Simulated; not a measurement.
# Phonon dispersion of BeS

BeS, cubic, space group F4̄3m (No. 216); a = 4.796 Å. Frequencies computed with LDA by linear response on a 4 × 4 × 4 mesh of wavevectors (a plane-wave cutoff of 420 eV and 8 × 8 × 8 k-points), at the computed lattice constants. Acoustic and optical branches have colours of their own. The density of states beside it is slightly smoothed.

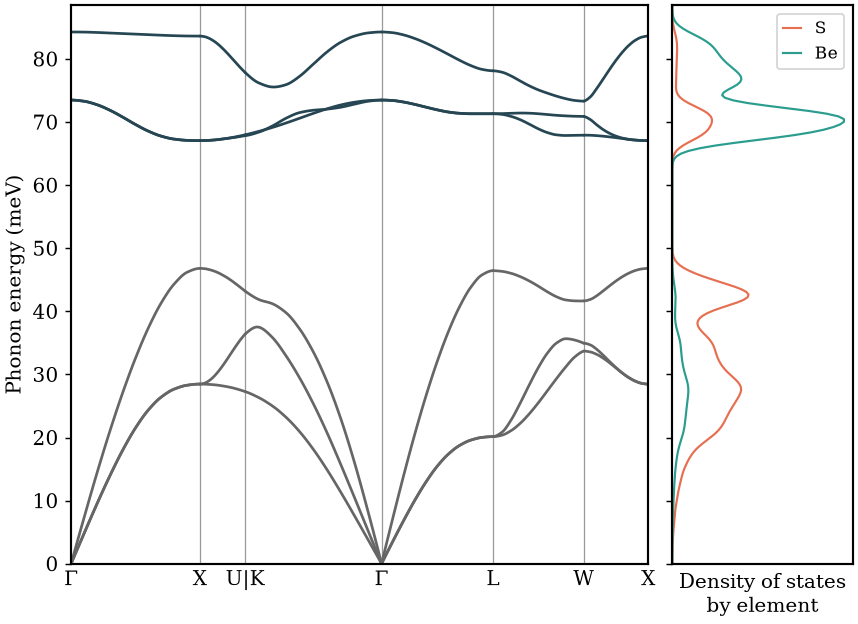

The primitive cell holds two atoms, which makes six branches: three acoustic ones and three optical ones. A gap from 46.8 to 67.1 meV parts the acoustic from the optical branches. S has most of the kinetic energy under the gap (about 85 %), Be over it (about 85 %). The density of states peaks near 70.1 meV; half of all modes lie below 46.9 meV. Along Γ–X, for example, the two lowest branches coincide: they are the transverse acoustic pair, which reaches 28.5 meV at X. Close to Γ the long-range electric field of the longitudinal optical vibrations matters: towards X the highest mode starts at 84.3 meV, while without that field no zone-centre mode would lie above 73.5 meV.

Measured cost: 19 s on 4 threads of Arm Neoverse V1, shared host (DFPT phonons, LDA, BeS, 2 atoms, k-mesh 8×8×8, cutoff 420 eV, q-mesh 4×4×4).
